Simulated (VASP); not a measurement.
# FeGe with PBE + U: from relaxation to properties, part 2 of 5

What structure and properties does PBE + U give FeGe, and how near are they to the measured ones? The start is a cell from a database of measured crystal structures.

VASP 6.6.1; PBE, DFT+U (Fe d 5 eV), spin-polarised from a ferromagnetic start; plane waves and PAW (Fe, Ge_d).

So far: Starting point; Full relaxation (PBE + U).

The database entry behind the starting cell differs from later determinations by our own check (about 0.2 % short), so it need not match the best structure at ambient conditions.

**2. Full relaxation (PBE + U) (continued)**

From OUTCAR (step 2):

```text
ion  position               nearest neighbor table
   1  0.135  0.135  0.135-   5 2.38   8 2.44   7 2.44   6 2.44   7 2.64   8 2.64   6 2.64   2 2.87
                             4 2.87   2 2.87   4 2.87   3 2.87   3 2.87
   2  0.365  0.865  0.635-   6 2.38   7 2.44   5 2.44   8 2.44   7 2.64   8 2.64   5 2.64   1 2.87
                             3 2.87   1 2.87   3 2.87   4 2.87   4 2.87
   3  0.635  0.365  0.865-   7 2.38   6 2.44   5 2.44   8 2.44   8 2.64   6 2.64   5 2.64   4 2.87
                             2 2.87   2 2.87   4 2.87   1 2.87   1 2.87
   4  0.865  0.635  0.365-   8 2.38   5 2.44   7 2.44   6 2.44   6 2.64   5 2.64   7 2.64   3 2.87
                             1 2.87   1 2.87   3 2.87   2 2.87   2 2.87
   5  0.842  0.842  0.842-   1 2.38   4 2.44   3 2.44   2 2.44   3 2.64   4 2.64   2 2.64   6 2.90
                             7 2.90   8 2.90   6 2.90   8 2.90   7 2.90
   6  0.658  0.158  0.342-   2 2.38   3 2.44   1 2.44   4 2.44   3 2.64   4 2.64   1 2.64   8 2.90
                             5 2.90   5 2.90   7 2.90   7 2.90   8 2.90
   7  0.342  0.658  0.158-   3 2.38   2 2.44   1 2.44   4 2.44   4 2.64   2 2.64   1 2.64   8 2.90
                             5 2.90   8 2.90   6 2.90   6 2.90   5 2.90
   8  0.158  0.342  0.658-   4 2.38   1 2.44   3 2.44   2 2.44   2 2.64   1 2.64   3 2.64   7 2.90
                             5 2.90   7 2.90   5 2.90   6 2.90   6 2.90

  LATTYP: Found a simple cubic cell.
 ALAT       =     4.6890000000

 Subroutine GETGRP returns: Found 12 space group operations
 (whereof  3 operations were pure point group operations)

The static configuration has the point symmetry C_3 .
 The point group associated with its full space group is T   .

 Found     11 irreducible k-points:

   k-points           NKPTS =     11   k-points in BZ     NKDIM =     11   number of bands    NBANDS=     65

   dimension x,y,z NGX =    32 NGY =   32 NGZ =   32
   dimension x,y,z NGXF=    64 NGYF=   64 NGZF=   64

   ENCUT  =  410.0 eV  30.13 Ry    5.49 a.u.   7.74  7.74  7.74*2*pi/ulx,y,z

   NELECT =      88.0000    total number of electrons

 k-points in reciprocal lattice and weights: Automatic mesh
   0.00000000  0.00000000  0.00000000       0.008
   0.20000000  0.00000000  0.00000000       0.048
   0.40000000  0.00000000  0.00000000       0.048
   0.20000000  0.20000000  0.00000000       0.096
   0.40000000  0.20000000  0.00000000       0.096
  -0.20000000  0.40000000  0.00000000       0.096
   0.40000000  0.40000000  0.00000000       0.096
   0.20000000  0.20000000  0.20000000       0.064
   0.40000000  0.20000000  0.20000000       0.192
   0.40000000  0.40000000  0.20000000       0.192
   0.40000000  0.40000000  0.40000000       0.064

atom =   1  type =  1  l = 2

 onsite density matrix

spin component  1

  0.9417 -0.0076  0.0006 -0.0076 -0.0001
 -0.0076  0.9417 -0.0002 -0.0076  0.0005
  0.0006 -0.0002  0.9464 -0.0003 -0.0000
 -0.0076 -0.0076 -0.0003  0.9417 -0.0005
 -0.0001  0.0005 -0.0000 -0.0005  0.9464

spin component  2

  0.4160  0.1975  0.0104  0.1975  0.0272
  0.1975  0.4160 -0.0287  0.1975 -0.0046
  0.0104 -0.0287  0.1095  0.0183  0.0000
  0.1975  0.1975  0.0183  0.4160 -0.0226
  0.0272 -0.0046  0.0000 -0.0226  0.1095

 occupancies and eigenvectors

  o =  0.0989  v =  0.0000  0.0000  0.0000  0.0000  0.0000 -0.2166  0.0337 -0.0120  0.1830  0.9583      0.0000  0.0000  0.0000  0.0000  0.0000  0.0000  0.0000  0.0000  0.0000  0.0000
  o =  0.0989  v =  0.0000  0.0000  0.0000  0.0000  0.0000 -0.0862  0.2307  0.9583 -0.1445  0.0120      0.0000  0.0000  0.0000  0.0000  0.0000  0.0000  0.0000  0.0000  0.0000  0.0000
  o =  0.2291  v =  0.0000  0.0000  0.0000  0.0000  0.0000 -0.5956 -0.1418  0.0951  0.7373 -0.2693      0.0000  0.0000  0.0000  0.0000  0.0000  0.0000  0.0000  0.0000  0.0000  0.0000
  o =  0.2291  v =  0.0000  0.0000  0.0000  0.0000  0.0000  0.5076 -0.7695  0.2693  0.2620  0.0951      0.0000  0.0000  0.0000  0.0000  0.0000  0.0000  0.0000  0.0000  0.0000  0.0000
  o =  0.8110  v =  0.0000  0.0000  0.0000  0.0000  0.0000  0.5774  0.5774  0.0000  0.5774  0.0000      0.0000  0.0000  0.0000  0.0000  0.0000  0.0000  0.0000  0.0000  0.0000  0.0000
  o =  0.9266  v =  0.5774  0.5774  0.0000  0.5774  0.0000  0.0000  0.0000  0.0000  0.0000  0.0000      0.0000  0.0000  0.0000  0.0000  0.0000  0.0000  0.0000  0.0000  0.0000  0.0000
  o =  0.9462  v =  0.1872 -0.0643 -0.9698 -0.1230 -0.0719  0.0000  0.0000  0.0000  0.0000  0.0000      0.0000  0.0000  0.0000  0.0000  0.0000  0.0000  0.0000  0.0000  0.0000  0.0000
  o =  0.9462  v =  0.0339 -0.1791 -0.0719  0.1452  0.9698  0.0000  0.0000  0.0000  0.0000  0.0000      0.0000  0.0000  0.0000  0.0000  0.0000  0.0000  0.0000  0.0000  0.0000  0.0000
  o =  0.9494  v = -0.3218  0.7895 -0.0716 -0.4677  0.2218  0.0000  0.0000  0.0000  0.0000  0.0000      0.0000  0.0000  0.0000  0.0000  0.0000  0.0000  0.0000  0.0000  0.0000  0.0000
  o =  0.9494  v =  0.7259 -0.0843  0.2218 -0.6416  0.0716  0.0000  0.0000  0.0000  0.0000  0.0000      0.0000  0.0000  0.0000  0.0000  0.0000  0.0000  0.0000  0.0000  0.0000  0.0000

atom =   2  type =  1  l = 2

 onsite density matrix

spin component  1

  0.9417  0.0076  0.0006  0.0076 -0.0001
  0.0076  0.9417  0.0002 -0.0076 -0.0005
  0.0006  0.0002  0.9464  0.0003  0.0000
  0.0076 -0.0076  0.0003  0.9417  0.0005
 -0.0001 -0.0005  0.0000  0.0005  0.9464

spin component  2

  0.4160 -0.1975  0.0104 -0.1975  0.0272
 -0.1975  0.4160  0.0287  0.1975  0.0046
  0.0104  0.0287  0.1095 -0.0183 -0.0000
 -0.1975  0.1975 -0.0183  0.4160  0.0226
  0.0272  0.0046 -0.0000  0.0226  0.1095

 occupancies and eigenvectors

  o =  0.0989  v =  0.0000  0.0000  0.0000  0.0000  0.0000 -0.2328 -0.1050  0.2920 -0.1278  0.9128      0.0000  0.0000  0.0000  0.0000  0.0000  0.0000  0.0000  0.0000  0.0000  0.0000
  o =  0.0989  v =  0.0000  0.0000  0.0000  0.0000  0.0000  0.0132  0.2082 -0.9128 -0.1950  0.2920      0.0000  0.0000  0.0000  0.0000  0.0000  0.0000  0.0000  0.0000  0.0000  0.0000
  o =  0.2291  v =  0.0000  0.0000  0.0000  0.0000  0.0000 -0.2580 -0.7688 -0.2854  0.5108  0.0086      0.0000  0.0000  0.0000  0.0000  0.0000  0.0000  0.0000  0.0000  0.0000  0.0000
  o =  0.2291  v =  0.0000  0.0000  0.0000  0.0000  0.0000  0.7387  0.1459  0.0086  0.5928  0.2854      0.0000  0.0000  0.0000  0.0000  0.0000  0.0000  0.0000  0.0000  0.0000  0.0000
  o =  0.8110  v =  0.0000  0.0000  0.0000  0.0000  0.0000  0.5774 -0.5774  0.0000 -0.5774  0.0000      0.0000  0.0000  0.0000  0.0000  0.0000  0.0000  0.0000  0.0000  0.0000  0.0000
[...]
0.0076  0.0076 -0.0003  0.9417 -0.0005
  0.0001 -0.0005 -0.0000 -0.0005  0.9464

spin component  2

  0.4160  0.1975 -0.0104 -0.1975 -0.0272
  0.1975  0.4160  0.0287 -0.1975  0.0046
 -0.0104  0.0287  0.1095  0.0183  0.0000
 -0.1975 -0.1975  0.0183  0.4160 -0.0226
 -0.0272  0.0046  0.0000 -0.0226  0.1095

 occupancies and eigenvectors

  o =  0.0989  v =  0.0000  0.0000  0.0000  0.0000  0.0000 -0.2160  0.0320  0.0187 -0.1840 -0.9582      0.0000  0.0000  0.0000  0.0000  0.0000  0.0000  0.0000  0.0000  0.0000  0.0000
  o =  0.0989  v =  0.0000  0.0000  0.0000  0.0000  0.0000  0.0877 -0.2310  0.9582 -0.1432  0.0187      0.0000  0.0000  0.0000  0.0000  0.0000  0.0000  0.0000  0.0000  0.0000  0.0000
  o =  0.2291  v =  0.0000  0.0000  0.0000  0.0000  0.0000  0.5048  0.2654  0.1378  0.7702 -0.2501      0.0000  0.0000  0.0000  0.0000  0.0000  0.0000  0.0000  0.0000  0.0000  0.0000
  o =  0.2291  v =  0.0000  0.0000  0.0000  0.0000  0.0000 -0.5979  0.7361  0.2501  0.1382  0.1378      0.0000  0.0000  0.0000  0.0000  0.0000  0.0000  0.0000  0.0000  0.0000  0.0000
  o =  0.8110  v =  0.0000  0.0000  0.0000  0.0000  0.0000  0.5774  0.5774 -0.0000 -0.5774 -0.0000      0.0000  0.0000  0.0000  0.0000  0.0000  0.0000  0.0000  0.0000  0.0000  0.0000
  o =  0.9266  v =  0.5774  0.5774 -0.0000 -0.5774 -0.0000  0.0000  0.0000  0.0000  0.0000  0.0000      0.0000  0.0000  0.0000  0.0000  0.0000  0.0000  0.0000  0.0000  0.0000  0.0000
  o =  0.9462  v =  0.1866 -0.0612  0.9685  0.1254  0.0882  0.0000  0.0000  0.0000  0.0000  0.0000      0.0000  0.0000  0.0000  0.0000  0.0000  0.0000  0.0000  0.0000  0.0000  0.0000
  o =  0.9462  v =  0.0370 -0.1801  0.0882 -0.1431 -0.9685  0.0000  0.0000  0.0000  0.0000  0.0000      0.0000  0.0000  0.0000  0.0000  0.0000  0.0000  0.0000  0.0000  0.0000  0.0000
  o =  0.9494  v = -0.0173  0.6961 -0.0194  0.6788 -0.2322  0.0000  0.0000  0.0000  0.0000  0.0000      0.0000  0.0000  0.0000  0.0000  0.0000  0.0000  0.0000  0.0000  0.0000  0.0000
  o =  0.9494  v =  0.7938 -0.3819 -0.2322  0.4119  0.0194  0.0000  0.0000  0.0000  0.0000  0.0000      0.0000  0.0000  0.0000  0.0000  0.0000  0.0000  0.0000  0.0000  0.0000  0.0000

 average (electrostatic) potential at core
       1 -43.6295       2 -43.6295       3 -43.6295       4 -43.6295       5 -72.7205
       6 -72.7205       7 -72.7205       8 -72.7205

 E-fermi :   6.3676

 spin component 1
 k-point     1 :       0.0000    0.0000    0.0000
  band No.  band energies     occupation
    ...
     46       2.9405      1.00000
     47       2.9405      1.00000
     48       6.0887      1.00000
     49       6.0887      1.00000
     50       6.0887      1.00000
     51       7.2729      0.00000
     52       7.2729      0.00000
     53       7.8305      0.00000
     54       7.8305      0.00000
     55       7.8305      0.00000
    ...

 k-point     2 :       0.2000    0.0000    0.0000
  band No.  band energies     occupation
    ...
     47       4.6661      1.00000
     48       4.9241      1.00000
     49       5.4149      1.00000
     50       6.0080      1.00000
     51       6.1597      1.00000
     52       7.6799      0.00000
     53       8.1323      0.00000
     54       8.1885      0.00000
     55       8.5127      0.00000
     56       9.9283      0.00000
    ...

 k-point     3 :       0.4000    0.0000    0.0000
  band No.  band energies     occupation
    ...
     46       2.8795      1.00000
     47       4.2695      1.00000
     48       4.7100      1.00000
     49       4.8806      1.00000
     50       5.2338      1.00000
     51       6.9122      0.00000
     52       8.2519      0.00000
     53       8.6352      0.00000
     54       8.7463      0.00000
     55       8.8801      0.00000
    ...

 k-point     4 :       0.2000    0.2000    0.0000
  band No.  band energies     occupation
    ...
     47       4.1607      1.00000
     48       4.9713      1.00000
     49       5.1030      1.00000
     50       6.2944      0.98076
     51       6.3426      0.75988
     52       6.8510      0.00000
     53       8.1504      0.00000
     54       8.3629      0.00000
     55       9.1672      0.00000
     56       9.5696      0.00000
    ...

 k-point     5 :       0.4000    0.2000    0.0000
  band No.  band energies     occupation
    ...
     46       3.2600      1.00000
     47       4.0632      1.00000
     48       4.3316      1.00000
     49       5.8824      1.00000
     50       6.1462      1.00000
     51       6.3965      0.20662
     52       7.2053      0.00000
     53       8.0143      0.00000
     54       8.1574      0.00000
     55       8.5457      0.00000
    ...

 k-point     6 :      -0.2000    0.4000    0.0000
  band No.  band energies     occupation
    ...
     46       3.1135      1.00000
     47       4.2971      1.00000
     48       4.6843      1.00000
     49       5.5666      1.00000
     50       6.0790      1.00000
     51       6.7902      0.00000
     52       6.9946      0.00000
     53       7.7831      0.00000
     54       7.9612      0.00000
     55       9.0003      0.00000
    ...

  Total       -0.0581332     -0.0581332     -0.0581332     -0.0000000      0.0000000     -0.0000000
  in kB       -0.7349550     -0.7349550     -0.7349550     -0.0000000      0.0000000     -0.0000000
  external PRESSURE =      -0.7349550 kB  Pullay stress =       0.0000000 kB

  energy-cutoff  :      410.00
  volume of cell :      126.73
      direct lattice vectors                 reciprocal lattice vectors
     5.022939065 -0.000000000  0.000000000     0.199086628 -0.000000000  0.000000000
     0.000000000  5.022939065  0.000000000     0.000000000  0.199086628 -0.000000000
    -0.000000000  0.000000000  5.022939065    -0.000000000 -0.000000000  0.199086628

 POSITION                                       TOTAL-FORCE (eV/Angst)
 -----------------------------------------------------------------------------------
      0.69748      0.69748      0.69748         0.003754      0.003754      0.003754
      1.81399      4.32546      3.20895        -0.003754     -0.003754      0.003754
      3.20895      1.81399      4.32546         0.003754     -0.003754     -0.003754
      4.32546      3.20895      1.81399        -0.003754      0.003754     -0.003754
      4.26531      4.26531      4.26531         0.002530      0.002530      0.002530
      3.26910      0.75763      1.75384        -0.002530     -0.002530      0.002530
      1.75384      3.26910      0.75763         0.002530     -0.002530     -0.002530
      0.75763      1.75384      3.26910        -0.002530      0.002530     -0.002530
 -----------------------------------------------------------------------------------
    total drift:                               -0.000003     -0.000004      0.000000

  FREE ENERGIE OF THE ION-ELECTRON SYSTEM (eV)
  ---------------------------------------------------
  free  energy   TOTEN  =       -36.1171731827 eV

  energy  without entropy=      -36.1081217278  energy(sigma->0) =      -36.11264746

 reached required accuracy - stopping structural energy minimisation

 total charge
# of ion       s       p       d       tot
------------------------------------------
    1        0.361   0.377   6.163   6.901
    2        0.361   0.377   6.163   6.901
    3        0.361   0.377   6.163   6.901
    4        0.361   0.377   6.163   6.901
    5        1.193   1.089  10.035  12.318
    6        1.193   1.089  10.035  12.318
    7        1.193   1.089  10.035  12.318
    8        1.193   1.089  10.035  12.318
--------------------------------------------------
tot          6.218   5.864  64.793  76.876

 magnetization (x)
# of ion       s       p       d       tot
------------------------------------------
    1        0.020  -0.013   3.248   3.256
    2        0.020  -0.013   3.248   3.256
    3        0.020  -0.013   3.248   3.256
    4        0.020  -0.013   3.248   3.256
    5        0.028  -0.099  -0.013  -0.085
    6        0.028  -0.099  -0.013  -0.085
    7        0.028  -0.099  -0.013  -0.085
    8        0.028  -0.099  -0.013  -0.085
--------------------------------------------------
tot          0.195  -0.448  12.937  12.684

[... 6 further parts left out ...]
```

CONTCAR:

```
FeGe
   1.00000000000000
     5.0229390652499202   -0.0000000000000000    0.0000000000000000
     0.0000000000000001    5.0229390652499202    0.0000000000000000
    -0.0000000000000000    0.0000000000000000    5.0229390652499202
  Fe              Ge
     4     4
Direct
     0.1388583818918119    0.1388583818918119    0.1388583818918119
     0.3611416181081882    0.8611416181081881    0.6388583818918119
     0.6388583818918119    0.3611416181081882    0.8611416181081881
     0.8611416181081881    0.6388583818918119    0.3611416181081882
     0.8491661319624332    0.8491661319624332    0.8491661319624332
     0.6508338680375668    0.1508338680375666    0.3491661319624333
     0.3491661319624333    0.6508338680375668    0.1508338680375666
     0.1508338680375666    0.3491661319624333    0.6508338680375668
```

The magnetic state follows from one typed start and may not be the lowest. The k-mesh is coarse for a metal. A U on the itinerant d states of such a compound is hard to justify; it moves the bands at the Fermi level and favours large moments. After so large a change of volume the plane waves of the start cell no longer fit, so the final stress carries a basis-set error. The run keeps the 12 symmetry operations of its start, so it cannot find a distortion of lower symmetry.

The steps of the relaxation:

| step | energy less that of the first step (eV) | largest force (eV/Å) | pressure (GPa) | volume (Å³) |
| --- | --- | --- | --- | --- |
| 1 | 0.0000 | 0.4732 | 16.49 | 103.10 |
| 2 | -0.8439 | 0.1949 | 0.27 | 124.18 |
| 3 | -0.8427 | 0.1738 | -0.56 | 126.63 |
| 4 | -0.8451 | 0.1830 | -0.16 | 125.28 |
| 5 | -0.8450 | 0.1880 | 0.03 | 124.81 |
| 6 | -0.8526 | 0.1346 | 0.06 | 124.71 |
| 7 | -0.8607 | 0.0480 | 0.15 | 124.53 |
| 8 | -0.8617 | 0.0335 | 0.23 | 124.45 |
| 9 | -0.8627 | 0.0263 | 0.09 | 125.07 |
| 10 | -0.8635 | 0.0250 | 0.06 | 125.88 |
| 11 | -0.8637 | 0.0205 | -0.22 | 127.52 |
| 12 | -0.8640 | 0.0247 | -0.01 | 126.64 |
| 13 | -0.8640 | 0.0226 | -0.13 | 127.09 |
| 14 | -0.8641 | 0.0245 | -0.04 | 126.87 |
| 15 | -0.8641 | 0.0227 | -0.04 | 126.96 |
| 16 | -0.8640 | 0.0227 | -0.14 | 127.03 |
| 17 | -0.8643 | 0.0087 | 0.10 | 126.38 |
| 18 | -0.8643 | 0.0129 | 0.11 | 126.60 |
| 19 | -0.8643 | 0.0144 | -0.05 | 126.69 |
| 20 | -0.8643 | 0.0128 | 0.07 | 126.63 |
| 21 | -0.8643 | 0.0143 | 0.02 | 126.64 |
| 22 | -0.8644 | 0.0065 | -0.07 | 126.73 |

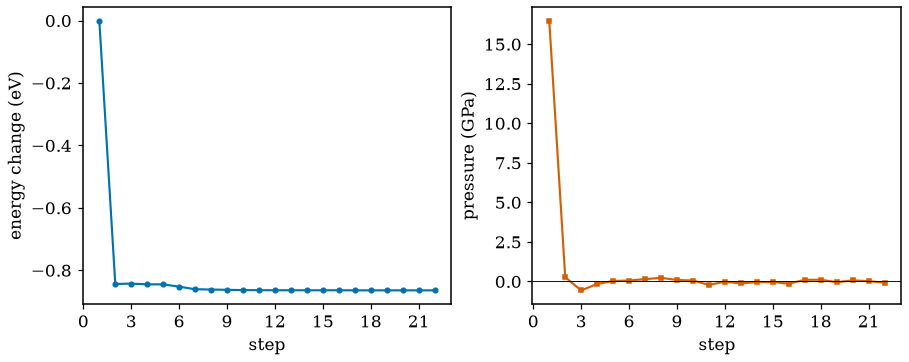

Energy and pressure along the relaxation.

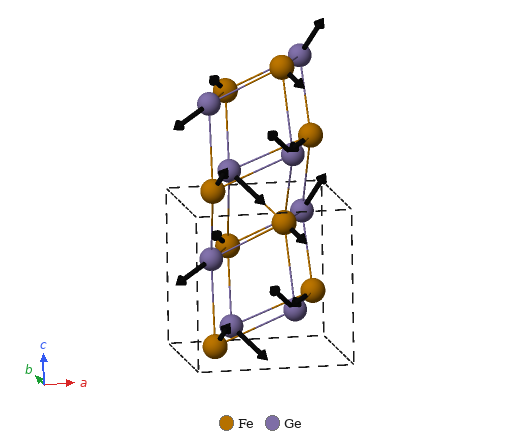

Displacements in the relaxation, exaggerated, measured against the changing cell; the longest in the cell stands for 0.06 Å. 1×1×2 cells are drawn.

| conventional cell, symmetrised | before | after | change |
| --- | --- | --- | --- |
| a (Å) | 4.689 | 5.023 | +7.1 % |
| b (Å) | 4.689 | 5.023 | +7.1 % |
| c (Å) | 4.689 | 5.023 | +7.1 % |
| volume (Å³/atom) | 12.89 | 15.84 | +22.9 % |

The atoms that moved most (Å, as changes of fractional coordinates times the final cell):

| atom | dx | dy | dz | length |
| --- | --- | --- | --- | --- |
| Ge5 | 0.036 | 0.036 | 0.036 | 0.062 |
| Ge6 | -0.036 | -0.036 | 0.036 | 0.062 |
| Ge7 | 0.036 | -0.036 | -0.036 | 0.062 |
| Ge8 | -0.036 | 0.036 | -0.036 | 0.062 |
| Fe1 | 0.019 | 0.019 | 0.019 | 0.034 |
| Fe2 | -0.019 | -0.019 | 0.019 | 0.034 |
| Fe3 | 0.019 | -0.019 | -0.019 | 0.034 |
| Fe4 | -0.019 | 0.019 | -0.019 | 0.034 |

Final coordinates:

```cif
data_structure
_symmetry_space_group_name_H-M 'P 1'
_symmetry_Int_Tables_number 1
_cell_length_a 5.0229
_cell_length_b 5.0229
_cell_length_c 5.0229
_cell_angle_alpha 90.000
_cell_angle_beta 90.000
_cell_angle_gamma 90.000
_cell_volume 126.73
loop_
_atom_site_label
_atom_site_type_symbol
_atom_site_fract_x
_atom_site_fract_y
_atom_site_fract_z
_atom_site_occupancy
Fe1 Fe 0.13886 0.13886 0.13886 1
Fe2 Fe 0.36114 0.86114 0.63886 1
Fe3 Fe 0.63886 0.36114 0.86114 1
Fe4 Fe 0.86114 0.63886 0.36114 1
Ge5 Ge 0.84917 0.84917 0.84917 1
Ge6 Ge 0.65083 0.15083 0.34917 1
Ge7 Ge 0.34917 0.65083 0.15083 1
Ge8 Ge 0.15083 0.34917 0.65083 1
```

Numbers from this step:

- electrons: 88
- bands: 65
- irreducible k points: 11
- symmetry operations: 12
- free energy (TOTEN): -36.12 eV
- energy at zero smearing: -36.11 eV
- Fermi energy: 6.368 eV
- pressure: -0.07350 GPa
- moment of the cell, from the last line of the log: 12.09 μB
- metallic: yes
- SCF cycles over all ionic steps: 243

Spin moment in the PAW sphere by atom:

| atom | spin moment in the PAW sphere (μB) |
| --- | --- |
| Fe1 | 3.26 |
| Fe2 | 3.26 |
| Fe3 | 3.26 |
| Fe4 | 3.26 |
| Ge5 | -0.09 |
| Ge6 | -0.09 |
| Ge7 | -0.09 |
| Ge8 | -0.09 |

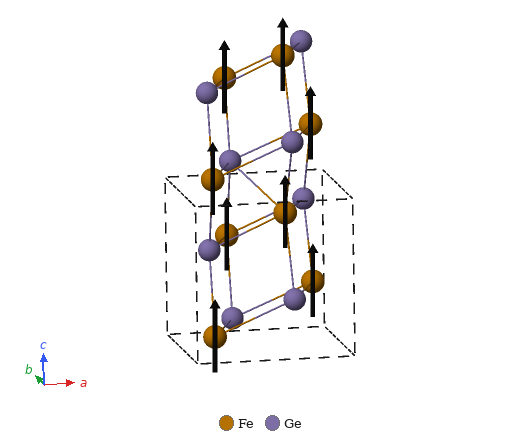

Spin moment in the PAW sphere as arrows, the longest 3.26 μB. Up and down stand for the sign. Arrows give size and sign along the axis of quantisation, drawn up and down the page. 1×1×2 cells are drawn.

It ends with a largest force of 0.007 eV/Å and a pressure of -0.07 GPa. The volume lies +22.9 % from that of the database's start. That is far more than a functional's usual error.

Measured cost of the runs behind these results (VASP, cell relaxation, PBE+U, spin-polarised, FeGe, 8 atoms, k-mesh 5×5×5, cutoff 410 eV): 2 runs, 5.9 to 60 min each, on 4 MPI ranks of Intel Xeon Platinum 8488C (Sapphire Rapids), shared host.

(Part 2 of 5 ends here.)

[Lines on the potential files, build, host, timing and source positions are cut from VASP's logs without a mark.]

[Logs are printed without paths, hosts, clocks, repeated set-up lines and the standing remarks that a program may print on its own settings, such as how far it seeks lower states.]

[Hosts, paths, dates, database ids (printed as entryN), source tags and the programs' standing remarks are cut or masked in the printed files.]

[A measured line is paired with the nearest computed mode of its activity, which favours agreement.]

[In band tables of VASP the shares of atoms and orbitals are scaled to a sum of 1 inside the atoms' spheres.]
